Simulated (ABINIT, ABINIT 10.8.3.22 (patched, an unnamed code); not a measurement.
# NaMgF3 (Pm-3m): G0W0 on several meshes in ABINIT

Aim: the GW shift of NaMgF3 (Pm-3m) against the k mesh.

Method: LDA and many-body steps on it, plane waves, in ABINIT 10.8.3.22 (patched build).

### 1. The starting structure

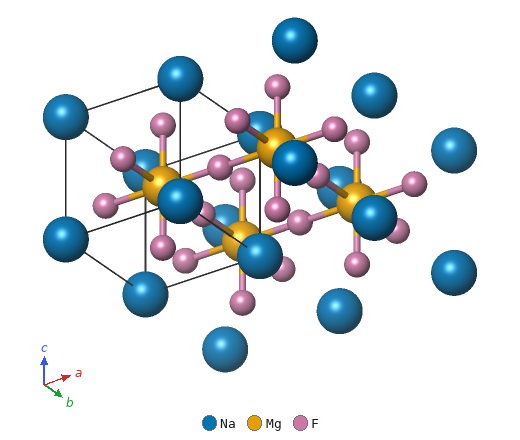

The starting structure, seen from a free direction (sodium blue, magnesium orange, fluorine pink). 2×2×1 cells are drawn. Some periodic images of atoms are drawn too.

Coordinates:

```cif
data_structure
_symmetry_space_group_name_H-M 'Pm-3m'
_symmetry_Int_Tables_number 221
_cell_length_a 3.9508
_cell_length_b 3.9508
_cell_length_c 3.9508
_cell_angle_alpha 90.000
_cell_angle_beta 90.000
_cell_angle_gamma 90.000
_cell_volume 61.67
loop_
_atom_site_label
_atom_site_type_symbol
_atom_site_symmetry_multiplicity
_atom_site_Wyckoff_symbol
_atom_site_fract_x
_atom_site_fract_y
_atom_site_fract_z
_atom_site_occupancy
Na1 Na 1 a 0.00000 0.00000 0.00000 1
Mg1 Mg 1 b 0.50000 0.50000 0.50000 1
F1 F 3 c 0.50000 0.50000 0.00000 1
```

The cell and positions are those that the Materials Project relaxed with its own functionals (PBE, PBE+U or r2SCAN), kept fixed.

### 2. Empty states on the mesh, 2×2×2 mesh, 132 bands

This step: ABINIT 10.8.3.22 (patched build); DFT, LDA, plane waves, norm-conserving pseudopotentials.

The sums over transitions need many empty states on a uniform mesh; this step solves for them.

run.abi reads:

```
acell 3*1.0 Angstrom
rprim 
  3.950839000000 0.000000000000 0.000000000000
  0.000000000000 3.950839000000 0.000000000000
  0.000000000000 0.000000000000 3.950839000000
ntypat 3
znucl 11 12 9
natom 5
typat 1 2 3 3 3
xred 
  0.000000000000 0.000000000000 0.000000000000
  0.500000000000 0.500000000000 0.500000000000
  0.500000000000 0.500000000000 0.000000000000
  0.500000000000 0.000000000000 0.500000000000
  0.000000000000 0.500000000000 0.500000000000
pp_dirpath "pseudos"
pseudos "Na.upf, Mg.upf, F.upf"
ecut 38
ngkpt 2 2 2
nshiftk 1
shiftk 0 0 0
kptopt 1
chksymbreak 0
iscf -2
irdden 1
istwfk *1
nband 132
nbdbuf 12
tolwfr 1e-09
nstep 60
prtvol 0
indata_prefix "in"
outdata_prefix "out"
tmpdata_prefix "tmp"
```

Launch:

```console
abinit run.abi > log
```

Numbers of over 12 decimals in the logs are rounded to 6 here.

Log:

```text
.Version 10.8.3.22 of ABINIT. v10.8.2 released Aug 2026.

 Symmetries : space group Pm -3 m (#221); Bravais cP (primitive cubic)
[... echo of the input left out ...]
== DATASET  1 ==================================================================
-   mpi_nproc: 1, omp_nthreads: -1 (-1 if OMP is not activated)

--- !DatasetInfo
iteration_state: {dtset: 1, }
dimensions: {natom: 5, nkpt: 4, mband: 132, nsppol: 1, nspinor: 1, nspden: 1, mpw: 4700, }
cutoff_energies: {ecut:  38.0, pawecutdg:  -1.0, }
[...]
2.71947    2.71947    2.86449    2.90233    2.90233    2.90233    2.95833    2.95833
   2.95833    2.99764    3.00789    3.00789    3.00789    3.01231    3.01231    3.01231
   3.02216    3.02216    3.03758    3.03758
 prteigrs : prtvol=0 or 1, do not print more k-points.

== END DATASET(S) ==============================================================
================================================================================

 -outvars: echo values of variables after computation  --------
            nband         132
             nkpt           4
          spgroup         221
 [... the other variables as echoed above ...]

 Calculation completed.
```

Wall time 54 s (1 MPI rank of Arm Neoverse V2, shared host); peak memory 0.11 GiB.

This step gave:

- gap: 5.650 eV
- k of the valence top: 0.5, 0.5, 0.5
- k of the conduction bottom: 0, 0, 0
- least direct gap: 6.107 eV
- k points computed: 4
- lowest point of the top converged band, above the valence top: 76.8599 eV

On this mesh the gap is 5.650 eV.

The density comes from a self-consistent run that is not shown.

### 3. Screening, 2×2×2 mesh, 60 bands, screening to 114.3 eV

The RPA dielectric matrix is built and inverted for each q.

This step: RPA screening on LDA, plane waves, norm-conserving pseudopotentials.

Edit run.abi of step 2 so:

```diff
@@ -23,10 +23,11 @@
 chksymbreak 0
-iscf -2
-irdden 1
 istwfk *1
-nband 132
-nbdbuf 12
-tolwfr 1e-09
-nstep 60
-prtvol 0
+occopt 1
+irdwfk 1
+optdriver 3
+nband 60
+ecuteps 4.2
+inclvkb 2
+awtr 1
+symchi 1
 indata_prefix "in"
```

Launch:

```console
abinit run.abi > log
```

Log:

```text
.Version 10.8.3.22 of ABINIT. v10.8.2 released Aug 2026.

 Symmetries : space group Pm -3 m (#221); Bravais cP (primitive cubic)
[... echo of the input left out ...]
== DATASET  1 ==================================================================
-   mpi_nproc: 1, omp_nthreads: -1 (-1 if OMP is not activated)

--- !DatasetInfo
iteration_state: {dtset: 1, }
dimensions: {natom: 5, nkpt: 4, mband: 60, nsppol: 1, nspinor: 1, nspden: 1, mpw: 4700, }
cutoff_energies: {ecut:  38.0, pawecutdg:  -1.0, }
electrons: {nelect:   4.00000000E+01, charge:   0.00000000E+00, occopt:   1.00000000E+00, tsmear:   1.00000000E-02, }

 SCREENING: Calculation of the susceptibility and dielectric matrices

 Based on a program developped by R.W. Godby, V. Olevano, G. Onida, and L. Reining.
 Incorporated in ABINIT by V. Olevano, G.-M. Rignanese, and M. Torrent.
.Using double precision arithmetic ; gwpc =  8

[... cell and pseudopotentials left out ...]
--------------------------------------------------------------------------------

 ==== K-mesh for the wavefunctions ====
 Number of points in the irreducible wedge :     4
[... list of points left out ...]
 Together with 48 symmetry operations and time-reversal symmetry
 yields     8 points in the full Brillouin Zone.

 ==== Q-mesh for the screening function ====
 Number of points in the irreducible wedge :     4
[... list of points left out ...]
 Together with 48 symmetry operations and time-reversal symmetry
 yields     8 points in the full Brillouin Zone.

 setmesh: FFT mesh size selected  =    27x   27x   27
          total number of points  =        19683

 vcoul_init : cutoff-mode = AUXILIARY_FUNCTION
 q-points for optical limit:   1
     1)      0.000010    0.000020    0.000030

- screening: taking advantage of time-reversal symmetry
- Maximum band index for partially occupied states nbvw = 20
- Remaining bands to be divided among processors   nbcw = 40
- Number of bands treated by each node ~40

 Number of electrons calculated from density =   40.0000; Expected =   40.0000
 average of density, n =  0.096116
 r_s =    1.3543
 omega_plasma =   29.9057 [eV]

 calculating chi0 at frequencies [eV] :
  1    0.000000E+00    0.000000E+00
  2    0.000000E+00    2.990565E+01

--------------------------------------------------------------------------------
  q-point number  1        q = ( 0.000000, 0.000000, 0.000000) [r.l.u.]
--------------------------------------------------------------------------------
[... chi0 elements left out ...]
 For q-point:  0.000010 0.000020 0.000030
  dielectric constant =   1.9437
  dielectric constant without local fields =   2.0265

  Average fulfillment of the sum rule on Im[epsilon] for q-point    1 :     26.26  [%]
[... wings left out ...]
  q-point number  2        q = ( 0.500000, 0.000000, 0.000000) [r.l.u.]
--------------------------------------------------------------------------------
[... chi0 elements left out ...]
  Average fulfillment of the sum rule on Im[epsilon] for q-point    2 :     33.29  [%]

 [... 2 further q-points ...]
```

It took 11 s on 1 MPI rank; peak memory 0.21 GiB.

Numbers from this step:

* ε∞ with local fields, on this mesh, along the program's q direction: 1.944
* the same without local fields: 2.026
* plasma frequency: 29.91 eV
* plane waves in the screening matrix: 171

Local fields lower ε∞ by 4 %. On a Γ-centred mesh this coarse the value itself is usually too large, while a short band sum pulls it down.

### 4. 2×2×2

The self-energy is evaluated for the states that the input lists, and the levels follow from it, in one-shot runs by the linearised quasiparticle equation.

This step: G0W0 on LDA, plane waves, norm-conserving pseudopotentials.

Edit run.abi of step 3 so:

```diff
@@ -26,8 +26,17 @@
 irdwfk 1
-optdriver 3
+optdriver 4
 nband 60
+gwcalctyp 0
+ecutsigx 38
+symsigma 1
+nkptgw 2
+kptgw 
+  0.5000000000 0.5000000000 0.5000000000
+  0.0000000000 0.0000000000 0.0000000000
+bdgw 
+  18 24
+  18 22
 ecuteps 4.2
-inclvkb 2
-awtr 1
-symchi 1
+irdscr 1
+ppmodel 1
 indata_prefix "in"
```

Launch:

```console
abinit run.abi > log
```

Log:

```text
.Version 10.8.3.22 of ABINIT. v10.8.2 released Aug 2026.

 Symmetries : space group Pm -3 m (#221); Bravais cP (primitive cubic)
[... echo of the input left out ...]
== DATASET  1 ==================================================================
-   mpi_nproc: 1, omp_nthreads: -1 (-1 if OMP is not activated)

--- !DatasetInfo
iteration_state: {dtset: 1, }
dimensions: {natom: 5, nkpt: 4, mband: 60, nsppol: 1, nspinor: 1, nspden: 1, mpw: 4700, }
cutoff_energies: {ecut:  38.0, pawecutdg:  -1.0, }
electrons: {nelect:   4.00000000E+01, charge:   0.00000000E+00, occopt:   1.00000000E+00, tsmear:   1.00000000E-02, }

 SIGMA: Calculation of the GW corrections

 Based on a program developped by R.W. Godby, V. Olevano, G. Onida, and L. Reining.
 Incorporated in ABINIT by V. Olevano, G.-M. Rignanese, and M. Torrent.
.Using double precision arithmetic ; gwpc =  8

[... cell and pseudopotentials left out ...]
--------------------------------------------------------------------------------

 ==== K-mesh for the wavefunctions ====
 Number of points in the irreducible wedge :     4
[... list of points left out ...]
 Together with 48 symmetry operations and time-reversal symmetry
 yields     8 points in the full Brillouin Zone.

 ==== Q-mesh for screening function ====
 Number of points in the irreducible wedge :     4
[... list of points left out ...]
 Together with 48 symmetry operations and time-reversal symmetry
 yields     8 points in the full Brillouin Zone.

 vcoul_init : cutoff-mode = AUXILIARY_FUNCTION
 q-points for optical limit:   1
     1)      0.000010    0.000020    0.000030
 setmesh: FFT mesh size selected  =    45x   45x   45
          total number of points  =        91125

 Number of electrons calculated from density =   40.0000; Expected =   40.0000
 average of density, n =  0.096116
 r_s =    1.3543
 omega_plasma =   29.9057 [eV]

 === KS Band Gaps ===
  >>>> For spin  1
   Minimum direct gap =   6.1069 [eV], located at k-point      :   0.0000  0.0000  0.0000
   Fundamental gap    =   5.6505 [eV], Top of valence bands at :   0.5000  0.5000  0.5000
                                       Bottom of conduction at :   0.0000  0.0000  0.0000
 SIGMA fundamental parameters:
 PLASMON POLE MODEL  1
 number of plane-waves for SigmaX                 4697
 number of plane-waves for SigmaC and W            171
 number of plane-waves for wavefunctions          4697
 number of bands                                    60
 number of independent spin polarizations            1
 number of spinorial components                      1
 number of k-points in IBZ                           4
 number of q-points in IBZ                           4
 number of symmetry operations                      48
 number of k-points in BZ                            8
 number of q-points in BZ                            8
 number of frequencies for dSigma/dE                 9
 frequency step for dSigma/dE [eV]                0.25
 number of omega for Sigma on real axis              0
 max omega for Sigma on real axis  [eV]           0.00
 zcut for avoiding poles [eV]                     0.10

 EPSILON^-1 parameters (SCR file):
 dimension of the eps^-1 matrix on file            171
 dimension of the eps^-1 matrix used               171
 number of plane-waves for wavefunctions          4697
 number of bands                                    60
 number of q-points in IBZ                           4
 number of frequencies                               2
 number of real frequencies                          1
 number of imag frequencies                          1

 matrix elements of self-energy operator (all in [eV])

 Perturbative Calculation

--- !SelfEnergy_ee
iteration_state: {dtset: 1, }
kpoint     : [   0.500,    0.500,    0.500, ]
spin       : 1
KS_gap     :    9.965
QP_gap     :   14.701
Delta_QP_KS:    4.736
data: !SigmaeeData |
     Band     E0 <VxcDFT>   SigX SigC(E0)      Z dSigC/dE  Sig(E)    E-E0       E
       18  -1.120 -22.707 -30.255   4.935   0.821  -0.217 -24.854  -2.147  -3.267
       19  -1.120 -22.707 -30.255   4.935   0.821  -0.217 -24.854  -2.147  -3.267
       20  -1.120 -22.707 -30.255   4.935   0.821  -0.217 -24.854  -2.147  -3.267
       21   8.845  -8.476  -3.052  -2.566   0.906  -0.104  -5.887   2.589  11.434
       22  11.369 -10.675  -4.721  -2.708   0.895  -0.117  -7.770   2.905  14.274
       23  11.369 -10.675  -4.721  -2.708   0.895  -0.117  -7.770   2.905  14.274
[...]
--- !SelfEnergy_ee
iteration_state: {dtset: 1, }
kpoint     : [   0.000,    0.000,    0.000, ]
spin       : 1
KS_gap     :    6.107
QP_gap     :   10.615
Delta_QP_KS:    4.508
data: !SigmaeeData |
     Band     E0 <VxcDFT>   SigX SigC(E0)      Z dSigC/dE  Sig(E)    E-E0       E
[...]
20  -1.576 -22.397 -29.913   4.860   0.823  -0.215 -24.583  -2.186  -3.763
       21   4.530 -10.163  -5.208  -2.377   0.901  -0.110  -7.840   2.322   6.853
       22  11.776 -12.005  -5.502  -2.811   0.897  -0.115  -8.695   3.310  15.086

== END DATASET(S) ==============================================================
================================================================================

 -outvars: echo values of variables after computation  --------
           etotal      0.0000000000E+00
            nband          60
             nkpt           4
          spgroup         221
 [... the other variables as echoed above ...]

 Calculation completed.
```

It took 6.5 s on 1 MPI rank; peak memory 0.25 GiB.

This step gave:

```yaml
g0w0_gap_on_the_points_computed: 10.12 eV
starting_gap_on_the_mesh: 5.650 eV
k_of_the_valence_top: 0.5, 0.5, 0.5
k_of_the_conduction_bottom: 0, 0, 0
z_at_the_valence_top: 0.821
z_at_the_conduction_bottom: 0.901
least_direct_g0w0_gap_on_the_computed_points: 10.62 eV
```

The gap on the mesh goes from 5.65 eV to 10.12 eV, a correction of +4.47 eV.

### 5. Empty states on the mesh, 4×4×4 mesh, 66 bands

This step: DFT, LDA, plane waves, norm-conserving pseudopotentials.

Edit run.abi of step 4 so:

```diff
@@ -18,3 +18,3 @@
 ecut 38
-ngkpt 2 2 2
+ngkpt 4 4 4
 nshiftk 1
@@ -23,20 +23,10 @@
 chksymbreak 0
+iscf -2
+irdden 1
 istwfk *1
-occopt 1
-irdwfk 1
-optdriver 4
-nband 60
-gwcalctyp 0
-ecutsigx 38
-symsigma 1
-nkptgw 2
-kptgw 
-  0.5000000000 0.5000000000 0.5000000000
-  0.0000000000 0.0000000000 0.0000000000
-bdgw 
-  18 24
-  18 22
-ecuteps 4.2
-irdscr 1
-ppmodel 1
+nband 66
+nbdbuf 6
+tolwfr 1e-09
+nstep 60
+prtvol 0
 indata_prefix "in"
```

Launch:

```console
abinit run.abi > log
```

Log:

```text
.Version 10.8.3.22 of ABINIT. v10.8.2 released Aug 2026.

 Symmetries : space group Pm -3 m (#221); Bravais cP (primitive cubic)
[... echo of the input left out ...]
== DATASET  1 ==================================================================
-   mpi_nproc: 1, omp_nthreads: -1 (-1 if OMP is not activated)

--- !DatasetInfo
iteration_state: {dtset: 1, }
dimensions: {natom: 5, nkpt: 10, mband: 66, nsppol: 1, nspinor: 1, nspden: 1, mpw: 4700, }
cutoff_energies: {ecut:  38.0, pawecutdg:  -1.0, }
[...]
1.37709    1.38216    1.38216    1.47116    1.47116    1.47116    1.52087    1.53053
   1.53053    1.53053    1.56971    1.56971    1.56971    1.59272    1.59272    1.59272
   1.69419    1.69420
 prteigrs : prtvol=0 or 1, do not print more k-points.

== END DATASET(S) ==============================================================
================================================================================

 -outvars: echo values of variables after computation  --------
            nband          66
             nkpt          10
          spgroup         221
 [... the other variables as echoed above ...]

 Calculation completed.
```

Run time: 43 s. Hardware: 1 MPI rank; peak memory 0.11 GiB.

Numbers from this step:

| Item | Value |
| --- | --- |
| gap | 5.650 eV |
| k of the valence top | 0.5, 0.5, 0.5 |
| k of the conduction bottom | 0, 0, 0 |
| least direct gap | 6.107 eV |
| k points computed | 10 |
| lowest point of the top converged band, above the valence top | 40.50 eV |

On this mesh the gap is 5.650 eV.

### 6. Screening, 4×4×4 mesh, 60 bands, screening to 114.3 eV

This step: RPA screening on LDA, plane waves, norm-conserving pseudopotentials.

Edit run.abi of step 5 so:

```diff
@@ -23,10 +23,11 @@
 chksymbreak 0
-iscf -2
-irdden 1
 istwfk *1
-nband 66
-nbdbuf 6
-tolwfr 1e-09
-nstep 60
-prtvol 0
+occopt 1
+irdwfk 1
+optdriver 3
+nband 60
+ecuteps 4.2
+inclvkb 2
+awtr 1
+symchi 1
 indata_prefix "in"
```

Launch:

```console
abinit run.abi > log
```

Log:

```text
.Version 10.8.3.22 of ABINIT. v10.8.2 released Aug 2026.

 Symmetries : space group Pm -3 m (#221); Bravais cP (primitive cubic)
[... echo of the input left out ...]
== DATASET  1 ==================================================================
-   mpi_nproc: 1, omp_nthreads: -1 (-1 if OMP is not activated)

--- !DatasetInfo
iteration_state: {dtset: 1, }
dimensions: {natom: 5, nkpt: 10, mband: 60, nsppol: 1, nspinor: 1, nspden: 1, mpw: 4700, }
cutoff_energies: {ecut:  38.0, pawecutdg:  -1.0, }
electrons: {nelect:   4.00000000E+01, charge:   0.00000000E+00, occopt:   1.00000000E+00, tsmear:   1.00000000E-02, }

 SCREENING: Calculation of the susceptibility and dielectric matrices

 Based on a program developped by R.W. Godby, V. Olevano, G. Onida, and L. Reining.
 Incorporated in ABINIT by V. Olevano, G.-M. Rignanese, and M. Torrent.
.Using double precision arithmetic ; gwpc =  8

[... cell and pseudopotentials left out ...]
--------------------------------------------------------------------------------

 ==== K-mesh for the wavefunctions ====
 Number of points in the irreducible wedge :    10
[... list of points left out ...]
 Together with 48 symmetry operations and time-reversal symmetry
 yields    64 points in the full Brillouin Zone.

 ==== Q-mesh for the screening function ====
 Number of points in the irreducible wedge :    10
[... list of points left out ...]
 Together with 48 symmetry operations and time-reversal symmetry
 yields    64 points in the full Brillouin Zone.

 setmesh: FFT mesh size selected  =    27x   27x   27
          total number of points  =        19683

 vcoul_init : cutoff-mode = AUXILIARY_FUNCTION
 q-points for optical limit:   1
     1)      0.000010    0.000020    0.000030

- screening: taking advantage of time-reversal symmetry
- Maximum band index for partially occupied states nbvw = 20
- Remaining bands to be divided among processors   nbcw = 40
- Number of bands treated by each node ~40

 Number of electrons calculated from density =   40.0000; Expected =   40.0000
 average of density, n =  0.096116
 r_s =    1.3543
 omega_plasma =   29.9057 [eV]

 calculating chi0 at frequencies [eV] :
  1    0.000000E+00    0.000000E+00
  2    0.000000E+00    2.990565E+01

--------------------------------------------------------------------------------
  q-point number  1        q = ( 0.000000, 0.000000, 0.000000) [r.l.u.]
--------------------------------------------------------------------------------
[... chi0 elements left out ...]
 For q-point:  0.000010 0.000020 0.000030
  dielectric constant =   1.8835
  dielectric constant without local fields =   1.9637

  Average fulfillment of the sum rule on Im[epsilon] for q-point    1 :     26.13  [%]
[... wings left out ...]
  q-point number  2        q = ( 0.250000, 0.000000, 0.000000) [r.l.u.]
--------------------------------------------------------------------------------
[... chi0 elements left out ...]
  Average fulfillment of the sum rule on Im[epsilon] for q-point    2 :     37.72  [%]

 [... 8 further q-points ...]
```

Elapsed: 63 s, on 1 MPI rank; peak memory 0.4 GiB.

Numbers from this step:

| Quantity | Value |
| --- | --- |
| ε∞ with local fields, on this mesh, along the program's q direction | 1.883 |
| the same without local fields | 1.964 |
| plasma frequency | 29.91 eV |
| plane waves in the screening matrix | 171 |

(Part 1 of 2 ends here.)

[Paths, hosts, dates, memory and timing lines, banners, echoed tables and standing remarks are left out of the program output.]

[Logs are printed without paths, hosts, clocks, repeated set-up lines and the standing remarks that a program may print on its own settings, such as how far it seeks lower states.]

[Runs of the session that timed out or met a known fault of the program may be left out.]

[Hosts, paths, dates, database ids (printed as entryN), source tags and the programs' standing remarks are cut or masked in the printed files.]

[G0W0 gaps are taken among the corrected bands and points alone; a level outside them can change the order at an edge.]

[Where the unnamed code stands beside ABINIT at settings called matched, ABINIT's density can come from a denser mesh and the files from another edition; pairs whose starting gaps differed by over 0.03 eV were left out, so agreement reads better than it is.]
